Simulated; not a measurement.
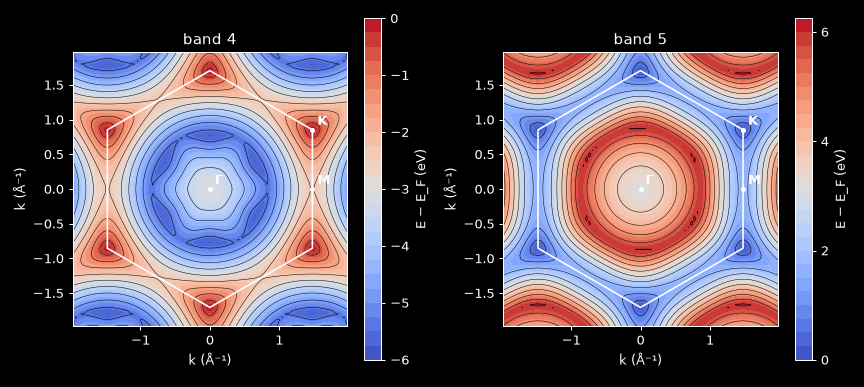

Two bands of a single layer of C (space group of the slab cell P6/mmm) over the plane of the sheet: the highest mostly filled and the lowest mostly empty one.

Level of theory: DFT PBE, scalar-relativistic, plane waves, PAW; levels and slopes on a dense k mesh at the converged density. No spin polarisation. k mesh for the levels: 72×72×1. Cell and positions as given, without relaxation.

**Give both levels and their distance at the named points.**

```
point  lower band (eV)  upper band (eV)  distance (eV)
    Γ            −3.04             3.19           6.23
    K             0.00             0.00           0.00
    M            −2.38             1.69           4.07
```

**Is there a gap?**

No gap shows on this mesh: the two bands touch at K, at the Fermi level, so the Fermi surface shrinks to points.

Time and hardware: the run behind this (2 atoms in its input) took 13 s of wall time on one thread of Arm Neoverse V2, with a peak memory of 0.41 GiB. The host was shared, and the program was a development build.
